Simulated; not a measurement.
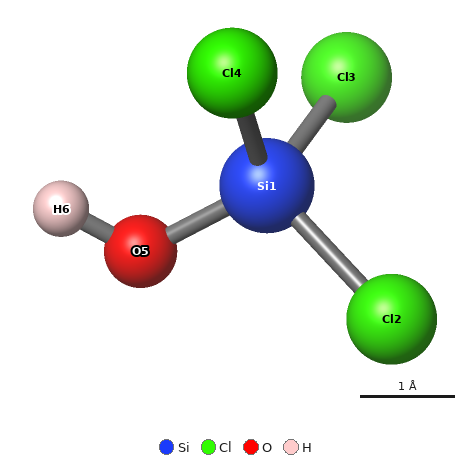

*The starting structure (ball-and-stick view, seen at a tilt; atoms are numbered from 1 in the order of the input).*

Bond lengths as drawn: Cl–Si 2.02 to 2.05 Å, H–O 0.98 Å and O–Si 1.60 Å.

Geometry relaxation, with input and output: SiHCl$_{3}$O

The run: geometry relaxation of SiHCl$_{3}$O. Method and program: RKS PBE0-D4/def2-TZVP.

Figures and captions count atoms from 1; the log counts them from 0 in places.

## Input
```yaml
crystal:
  periodic: [false, false, false]
  atoms:
    - {symbol: Si, position_ang: [-1.584978, -1.339982, -1.027961]}
    - {symbol: Cl, position_ang: [-2.569409, -2.645135, -2.220768]}
    - {symbol: Cl, position_ang: [-2.050862, -1.771982, 0.902127]}
    - {symbol: Cl, position_ang: [-2.258109, 0.556834, -1.413692]}
    - {symbol: O, position_ang: [-0.015423, -1.444934, -1.320423]}
    - {symbol: H, position_ang: [0.526831, -0.632167, -1.239393]}
basis:
  gaussian: {orbitals: def2-TZVP}
hamiltonian: {xc: pbe0, dispersion: d4}
relax: {f_tol: 0.005, max_steps: 200}
```

Hardware: 4 CPU threads, shared host.

Launch command:
```bash
dft run in.yaml --threads 4 --pin off --events-out ev --progress --plain --max-ram 66560MiB --backend cuda --devices 0, --max-vram 37GiB
```

## What the program printed
```
Functional definition: PBE0
  name "PBE0"
  cite "Adamo & Barone, J. Chem. Phys. 110, 6158 (1999) doi:10.1063/1.478522"
  cite "Perdew, Burke & Ernzerhof, Phys. Rev. Lett. 77, 3865 (1996) doi:10.1103/PhysRevLett.77.3865"
  parent pbe
  parameter a = 0.25
  parameter kappa = 0.804
  parameter beta = 0.06672455060314922
  exchange = (1 - a)*pbe_x(kappa = kappa, mu = beta*pi^2/3) + a*exact_x
  correlation = pbe_c(beta = beta)
1267 factors; their error is unknown
mean field evaluation 1: about -47494.9025 eV, gradient 5.2e1 eV
mean field evaluation 2: about -47487.4536 eV, gradient 8.2e1 eV
mean field evaluation 4: about -47499.1517 eV, gradient 2.1e0 eV
mean field evaluation 8: about -47499.1586 eV, gradient 3.7e-2 eV
mean field evaluation 16: about -47499.3083 eV, gradient 2.7e-5 eV
mean field -47499.30832889 eV, -1745.5673848990 hartree, gradient 2.7e-5 eV, S^2 0.000000; 0 other end points of the search recorded, 0 dependent functions left out
the calculation of the forces begins
reference -47499.30835646 eV, -1745.5673859125 hartree; 37, 37 occupied and 148, 148 virtual orbitals, 1267 factors
relax step   1: F+E_penalty+E_count = -47499.51637844 eV  Δ(F+E_penalty+E_count) = +0.000e0 eV  max|allowed force component| = 1.090e0 eV/Å  Δτ_max = 0.0000 Å  (26 SCF iters, accepted)
these checks for a lower state are left out or cut short: starts, cluster_reference, orbital_swaps, neighbouring_geometries, increment
1267 factors; their error is unknown
mean field -47499.32813774 eV, -1745.5681128609 hartree, gradient 7.6e-6 eV, S^2 0.000000; 0 other end points of the search recorded, 0 dependent functions left out
the calculation of the forces begins
reference -47499.32816529 eV, -1745.5681138734 hartree; 37, 37 occupied and 148, 148 virtual orbitals, 1267 factors
relax step   2: F+E_penalty+E_count = -47499.53628748 eV  Δ(F+E_penalty+E_count) = -1.991e-2 eV  max|allowed force component| = 5.075e-1 eV/Å  Δτ_max = 0.0265 Å  (30 SCF iters, accepted)
these checks for a lower state are left out or cut short: starts, cluster_reference, orbital_swaps, neighbouring_geometries, increment
1267 factors; their error is unknown
mean field -47499.33176169 eV, -1745.5682460386 hartree, gradient 7.8e-6 eV, S^2 0.000000; 0 other end points of the search recorded, 0 dependent functions left out
the calculation of the forces begins
reference -47499.33178921 eV, -1745.5682470501 hartree; 37, 37 occupied and 148, 148 virtual orbitals, 1267 factors
relax step   3: F+E_penalty+E_count = -47499.53992339 eV  Δ(F+E_penalty+E_count) = -3.636e-3 eV  max|allowed force component| = 4.990e-2 eV/Å  Δτ_max = 0.0192 Å  (30 SCF iters, accepted)
these checks for a lower state are left out or cut short: starts, cluster_reference, orbital_swaps, neighbouring_geometries, increment
1267 factors; their error is unknown
mean field evaluation 32: about -47499.1794 eV, gradient 1.3e0 eV
mean field -47499.33281213 eV, -1745.5682846416 hartree, gradient 7.8e-6 eV, S^2 0.000000; 0 other end points of the search recorded, 0 dependent functions left out
the calculation of the forces begins
reference -47499.33283965 eV, -1745.5682856528 hartree; 37, 37 occupied and 148, 148 virtual orbitals, 1267 factors
relax step   4: F+E_penalty+E_count = -47499.54093184 eV  Δ(F+E_penalty+E_count) = -1.008e-3 eV  max|allowed force component| = 7.228e-2 eV/Å  Δτ_max = 0.0201 Å  (30 SCF iters, accepted)
these checks for a lower state are left out or cut short: starts, cluster_reference, orbital_swaps, neighbouring_geometries, increment
1267 factors; their error is unknown
mean field -47499.33176566 eV, -1745.5682461847 hartree, gradient 1.8e-5 eV, S^2 0.000000; 0 other end points of the search recorded, 0 dependent functions left out
the calculation of the forces begins
reference -47499.33179316 eV, -1745.5682471951 hartree; 37, 37 occupied and 148, 148 virtual orbitals, 1267 factors
relax step   5: F+E_penalty+E_count = -47499.53989944 eV  Δ(F+E_penalty+E_count) = +1.032e-3 eV  max|allowed force component| = 4.462e-1 eV/Å  Δτ_max = 0.1413 Å  (29 SCF iters, rejected (line search))
these checks for a lower state are left out or cut short: starts, cluster_reference, orbital_swaps, neighbouring_geometries, increment
1267 factors; their error is unknown
mean field -47499.33093521 eV, -1745.5682156660 hartree, gradient 8.2e-6 eV, S^2 0.000000; 0 other end points of the search recorded, 0 dependent functions left out
the calculation of the forces begins
reference -47499.33096269 eV, -1745.5682166760 hartree; 37, 37 occupied and 148, 148 virtual orbitals, 1267 factors
relax step   6: F+E_penalty+E_count = -47499.53909339 eV  Δ(F+E_penalty+E_count) = +1.838e-3 eV  max|allowed force component| = 5.073e-1 eV/Å  Δτ_max = 0.0707 Å  (29 SCF iters, rejected (line search))
these checks for a lower state are left out or cut short: starts, cluster_reference, orbital_swaps, neighbouring_geometries, increment
1267 factors; their error is unknown
mean field -47499.33444980 eV, -1745.5683448248 hartree, gradient 7.8e-6 eV, S^2 0.000000; 0 other end points of the search recorded, 0 dependent functions left out
the calculation of the forces begins
reference -47499.33447730 eV, -1745.5683458356 hartree; 37, 37 occupied and 148, 148 virtual orbitals, 1267 factors
relax step   7: F+E_penalty+E_count = -47499.54256023 eV  Δ(F+E_penalty+E_count) = -1.628e-3 eV  max|allowed force component| = 4.352e-2 eV/Å  Δτ_max = 0.0350 Å  (29 SCF iters, accepted)
these checks for a lower state are left out or cut short: starts, cluster_reference, orbital_swaps, neighbouring_geometries, increment
1267 factors; their error is unknown
mean field evaluation 64: about -47499.3362 eV, gradient 2.5e-3 eV
mean field -47499.33618752 eV, -1745.5684086849 hartree, gradient 9.5e-6 eV, S^2 0.000000; 0 other end points of the search recorded, 0 dependent functions left out
the calculation of the forces begins
reference -47499.33621503 eV, -1745.5684096957 hartree; 37, 37 occupied and 148, 148 virtual orbitals, 1267 factors
relax step   8: F+E_penalty+E_count = -47499.54428386 eV  Δ(F+E_penalty+E_count) = -1.724e-3 eV  max|allowed force component| = 2.569e-1 eV/Å  Δτ_max = 0.0988 Å  (29 SCF iters, accepted)
these checks for a lower state are left out or cut short: starts, cluster_reference, orbital_swaps, neighbouring_geometries, increment
1267 factors; their error is unknown
mean field -47499.33881333 eV, -1745.5685051817 hartree, gradient 8.1e-6 eV, S^2 0.000000; 0 other end points of the search recorded, 0 dependent functions left out
the calculation of the forces begins
reference -47499.33884081 eV, -1745.5685061916 hartree; 37, 37 occupied and 148, 148 virtual orbitals, 1267 factors
relax step   9: F+E_penalty+E_count = -47499.54700453 eV  Δ(F+E_penalty+E_count) = -2.721e-3 eV  max|allowed force component| = 2.102e-2 eV/Å  Δτ_max = 0.0632 Å  (29 SCF iters, accepted)
these checks for a lower state are left out or cut short: starts, cluster_reference, orbital_swaps, neighbouring_geometries, increment
1267 factors; their error is unknown
mean field -47499.33904346 eV, -1745.5685136389 hartree, gradient 7.8e-6 eV, S^2 0.000000; 0 other end points of the search recorded, 0 dependent functions left out
the calculation of the forces begins
reference -47499.33907095 eV, -1745.5685146491 hartree; 37, 37 occupied and 148, 148 virtual orbitals, 1267 factors
relax step  10: F+E_penalty+E_count = -47499.54719656 eV  Δ(F+E_penalty+E_count) = -1.920e-4 eV  max|allowed force component| = 2.430e-3 eV/Å  Δτ_max = 0.0205 Å  (30 SCF iters, accepted)
these checks for a lower state are left out or cut short: starts, cluster_reference, orbital_swaps, neighbouring_geometries, increment
1267 factors; their error is unknown
mean field -47499.33905431 eV, -1745.5685140377 hartree, gradient 7.8e-6 eV, S^2 0.000000; 0 other end points of the search recorded, 0 dependent functions left out
the calculation of the forces begins
reference -47499.33908181 eV, -1745.5685150480 hartree; 37, 37 occupied and 148, 148 virtual orbitals, 1267 factors
relax step  11: F+E_penalty+E_count = -47499.54719669 eV  Δ(F+E_penalty+E_count) = -1.341e-7 eV  max|allowed force component| = 2.397e-2 eV/Å  Δτ_max = 0.0158 Å  (30 SCF iters, accepted)
these checks for a lower state are left out or cut short: starts, cluster_reference, orbital_swaps, neighbouring_geometries, increment
1267 factors; their error is unknown
mean field -47499.33907534 eV, -1745.5685148102 hartree, gradient 7.4e-6 eV, S^2 0.000000; 0 other end points of the search recorded, 0 dependent functions left out
the calculation of the forces begins
reference -47499.33910283 eV, -1745.5685158205 hartree; 37, 37 occupied and 148, 148 virtual orbitals, 1267 factors
relax step  12: F+E_penalty+E_count = -47499.54722473 eV  Δ(F+E_penalty+E_count) = -2.804e-5 eV  max|allowed force component| = 3.410e-4 eV/Å  Δτ_max = 0.0023 Å  (23 SCF iters, accepted)
1267 factors; their error is unknown
mean field evaluation 96: about -47494.8630 eV, gradient 5.3e1 eV
```

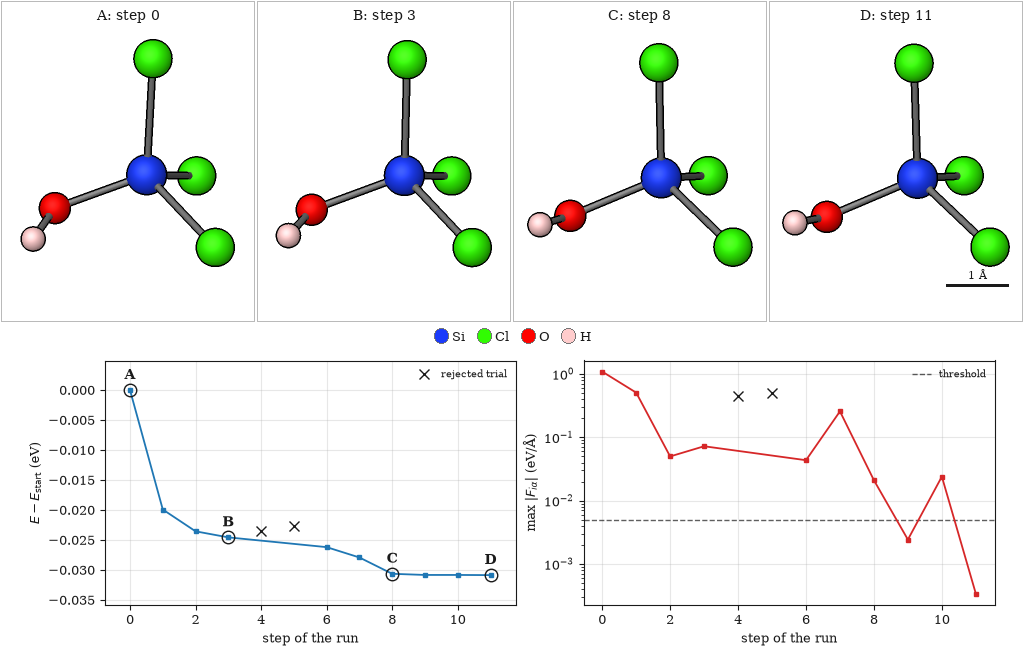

*Frames of the relaxation (ball-and-stick view, seen at a tilt) above the curves, on which the letters mark them (the first geometry is step 0 here and step 1 in the log).*

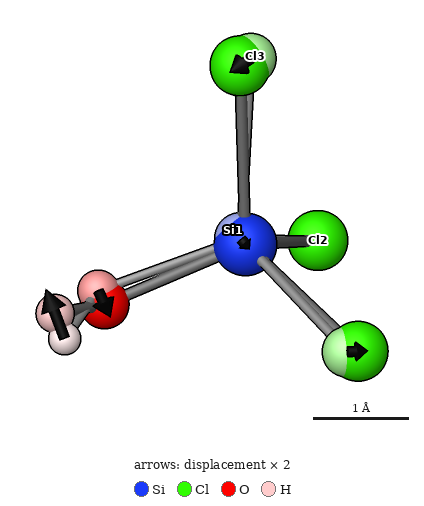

*Start (faint) and end (solid) with the displacements as black arrows, magnified 2 times (ball-and-stick view, seen at a tilt). The two geometries are laid on each other by the best rigid fit.*

The energy falls by 0.031 eV in 11 geometry steps. Largest force component: 1.1 eV/Å at the start, 0.00034 eV/Å at the end. The line search rejected the trial steps at points 4, 5 (counted from 0) and went back. The atom that moves furthest after the best rigid fit is H6 (0.28 Å). Largest moves by element: H 0.28 Å, O 0.16 Å, Cl 0.15 Å, Si 0.07 Å. Distances before and after: O5–H6 0.980 → 0.960 Å, Si1–Cl4 2.049 → 2.031 Å, Si1–O5 1.600 → 1.616 Å, Si1–Cl2 2.024 → 2.017 Å. Among the angles that change: Cl2–Si1–O5 109.1° → 106.6°. (Atoms are counted from 1 in the order of the input.)

```
mean field -47499.33907534 eV, -1745.5685148102 hartree, gradient 1.1e-5 eV, S^2 0.000000; 1 other end points of the search recorded, 0 dependent functions left out
the calculation of the forces begins
reference -47499.33910283 eV, -1745.5685158205 hartree; 37, 37 occupied and 148, 148 virtual orbitals, 1267 factors
Total energy: -47499.54725222 eV, -1745.5761651696 hartree
Atom 0 at    -1.616735    -1.294721    -1.076990 Å, force     0.000224    -0.000341    -0.000044 eV/Å
Atom 1 at    -2.564451    -2.655534    -2.224531 Å, force    -0.000098    -0.000025    -0.000043 eV/Å
Atom 2 at    -1.916045    -1.716187     0.887225 Å, force     0.000035     0.000073    -0.000006 eV/Å
Atom 3 at    -2.368974     0.557567    -1.435412 Å, force     0.000169     0.000081     0.000022 eV/Å
Atom 4 at    -0.048901    -1.375968    -1.462080 Å, force    -0.000184     0.000047     0.000002 eV/Å
Atom 5 at     0.563157    -0.792522    -1.008322 Å, force    -0.000145     0.000165     0.000070 eV/Å
Dipole moment:     0.273672     0.173806     0.117387 e Å
```

## Trajectory as extended XYZ (Å, eV, eV/Å), 12 frames, from step=1 to step=12
```
6
Properties=species:S:1:pos:R:3:forces:R:3 step=1 energy=-47499.51638
Si   -1.5850   -1.3400   -1.0280   -0.8546   0.2657   0.0776
Cl   -2.5694   -2.6451   -2.2208    0.1173   0.0125   0.0322
Cl   -2.0509   -1.7720    0.9021    0.0987   0.0018  -0.0656
Cl   -2.2581    0.5568   -1.4137    0.1246  -0.1988   0.0397
O    -0.0154   -1.4449   -1.3204    1.0900   0.7950  -0.0195
H     0.5268   -0.6322   -1.2394   -0.5760  -0.8761  -0.0644
6
Properties=species:S:1:pos:R:3:forces:R:3 step=2 energy=-47499.53629
Si   -1.6039   -1.3278   -1.0320   -0.3551   0.0493   0.0601
Cl   -2.5524   -2.6542   -2.2238    0.0022   0.0192   0.0040
Cl   -2.0287   -1.7704    0.9007   -0.0080   0.0119   0.0075
Cl   -2.2505    0.5652   -1.4147   -0.0075  -0.0519   0.0057
O    -0.0287   -1.4412   -1.3253    0.5075   0.2138  -0.0687
H     0.5122   -0.6490   -1.2251   -0.1392  -0.2422  -0.0086
6
Properties=species:S:1:pos:R:3:forces:R:3 step=3 energy=-47499.53992
Si   -1.6057   -1.3260   -1.0328   -0.0339   0.0025   0.0032
Cl   -2.5546   -2.6488   -2.2260    0.0057  -0.0140   0.0071
Cl   -2.0244   -1.7635    0.9029    0.0091   0.0009  -0.0074
Cl   -2.2642    0.5583   -1.4160   -0.0100   0.0241  -0.0006
O    -0.0230   -1.4383   -1.3376   -0.0085  -0.0499  -0.0343
H     0.5199   -0.6591   -1.2107    0.0375   0.0365   0.0320
6
Properties=species:S:1:pos:R:3:forces:R:3 step=4 energy=-47499.54093
Si   -1.6082   -1.3226   -1.0375    0.0479  -0.0073  -0.0127
Cl   -2.5558   -2.6528   -2.2234    0.0044   0.0021  -0.0006
Cl   -2.0170   -1.7608    0.8997    0.0035   0.0068   0.0103
Cl   -2.2715    0.5616   -1.4168   -0.0030  -0.0028  -0.0023
O    -0.0246   -1.4363   -1.3494   -0.0723  -0.0150  -0.0241
H     0.5251   -0.6665   -1.1928    0.0194   0.0162   0.0294
6
Properties=species:S:1:pos:R:3:forces:R:3 step=5 energy=-47499.53990 accepted=F
Si   -1.6180   -1.2997   -1.0580    0.0710   0.0370  -0.0110
Cl   -2.5541   -2.6564   -2.2223    0.0061   0.0208  -0.0004
Cl   -1.9668   -1.7362    0.8924   -0.0054   0.0160   0.0244
Cl   -2.3448    0.5637   -1.4280    0.0231  -0.0501   0.0098
O    -0.0447   -1.3955   -1.4106   -0.3914  -0.4462  -0.2682
H     0.5764   -0.7532   -1.0936    0.2967   0.4225   0.2454
6
Properties=species:S:1:pos:R:3:forces:R:3 step=6 energy=-47499.53909 accepted=F
Si   -1.6131   -1.3111   -1.0477    0.0659   0.0170  -0.0176
Cl   -2.5549   -2.6546   -2.2228    0.0088   0.0106   0.0007
Cl   -1.9919   -1.7485    0.8960   -0.0028   0.0101   0.0216
Cl   -2.3082    0.5626   -1.4224    0.0082  -0.0217   0.0035
O    -0.0346   -1.4159   -1.3800   -0.4347  -0.5073  -0.2064
H     0.5507   -0.7099   -1.1432    0.3546   0.4913   0.1981
6
Properties=species:S:1:pos:R:3:forces:R:3 step=7 energy=-47499.54256
Si   -1.6105   -1.3202   -1.0426    0.0435   0.0152  -0.0272
Cl   -2.5572   -2.6544   -2.2241    0.0007   0.0003   0.0085
Cl   -2.0034   -1.7529    0.8997    0.0050   0.0032   0.0022
Cl   -2.2838    0.5610   -1.4199   -0.0079  -0.0075   0.0031
O    -0.0304   -1.4297   -1.3712   -0.0089   0.0306  -0.0019
H     0.5333   -0.6810   -1.1620   -0.0324  -0.0417   0.0153
6
Properties=species:S:1:pos:R:3:forces:R:3 step=8 energy=-47499.54428
Si   -1.6164   -1.3063   -1.0591    0.0375   0.0372  -0.0203
Cl   -2.5592   -2.6599   -2.2206   -0.0029   0.0148  -0.0028
Cl   -1.9685   -1.7354    0.8929    0.0114   0.0092   0.0117
Cl   -2.3289    0.5627   -1.4268    0.0013  -0.0358   0.0040
O    -0.0441   -1.4040   -1.4212    0.2094   0.1951   0.0918
H     0.5652   -0.7345   -1.0852   -0.2569  -0.2204  -0.0844
6
Properties=species:S:1:pos:R:3:forces:R:3 step=9 energy=-47499.54701
Si   -1.6143   -1.3004   -1.0717   -0.0184  -0.0005  -0.0032
Cl   -2.5634   -2.6565   -2.2225   -0.0057  -0.0123  -0.0107
Cl   -1.9337   -1.7197    0.8887    0.0054  -0.0037   0.0148
Cl   -2.3512    0.5572   -1.4341   -0.0009   0.0111  -0.0050
O    -0.0451   -1.3899   -1.4481   -0.0014   0.0018  -0.0019
H     0.5557   -0.7680   -1.0324    0.0210   0.0036   0.0059
6
Properties=species:S:1:pos:R:3:forces:R:3 step=10 energy=-47499.54720
Si   -1.6163   -1.2972   -1.0748    0.0024   0.0017   0.0006
Cl   -2.5643   -2.6563   -2.2240   -0.0001  -0.0010  -0.0010
Cl   -1.9232   -1.7180    0.8881    0.0005  -0.0004   0.0013
Cl   -2.3614    0.5577   -1.4350   -0.0018   0.0013  -0.0010
O    -0.0476   -1.3815   -1.4560   -0.0004   0.0008  -0.0008
H     0.5609   -0.7821   -1.0185   -0.0007  -0.0023   0.0009
6
Properties=species:S:1:pos:R:3:forces:R:3 step=11 energy=-47499.54720
Si   -1.6165   -1.2938   -1.0768   -0.0014  -0.0069  -0.0003
Cl   -2.5644   -2.6552   -2.2238    0.0007   0.0005  -0.0023
Cl   -1.9168   -1.7170    0.8871    0.0039   0.0053  -0.0031
Cl   -2.3707    0.5577   -1.4358    0.0056  -0.0027   0.0026
O    -0.0487   -1.3757   -1.4625    0.0151   0.0225   0.0172
H     0.5652   -0.7935   -1.0084   -0.0240  -0.0187  -0.0141
6
Properties=species:S:1:pos:R:3:forces:R:3 step=12 energy=-47499.54723
Si   -1.6167   -1.2947   -1.0770    0.0002  -0.0003   0.0000
Cl   -2.5645   -2.6555   -2.2245   -0.0001   0.0000   0.0000
Cl   -1.9160   -1.7162    0.8872    0.0000   0.0001   0.0000
Cl   -2.3690    0.5576   -1.4354    0.0002   0.0001   0.0000
O    -0.0489   -1.3760   -1.4621   -0.0002   0.0000   0.0000
H     0.5632   -0.7925   -1.0083   -0.0001   0.0002   0.0001
```

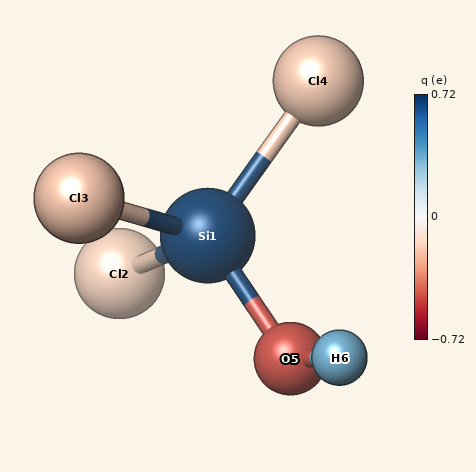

*Mulliken charges, as the colour of each atom (ball-and-stick view, seen at a tilt; atoms are numbered from 1 in the order of the input; Mulliken charges depend strongly on the basis).*

By element: Si +0.69, Cl −0.19 to −0.18, O −0.47 and H +0.34 e.

## Summary

- outcome: converged
- total energy: −47499.5473 eV
- mean-field energy: −47499.3391 eV
- dispersion energy: −0.2081 eV
- SCF solution under orbital rotations: stable
- largest force (length of the vector) at the end: under 0.001 eV/Å
- dipole moment: 1.66 D
- wall time: 15 s (CPU time 21 s)
- peak memory: 0.87 GiB

Hardware: one NVIDIA H100 GPU, with 4 threads of AMD EPYC 7R13. The machine and GPU were shared, and the program was a development build.
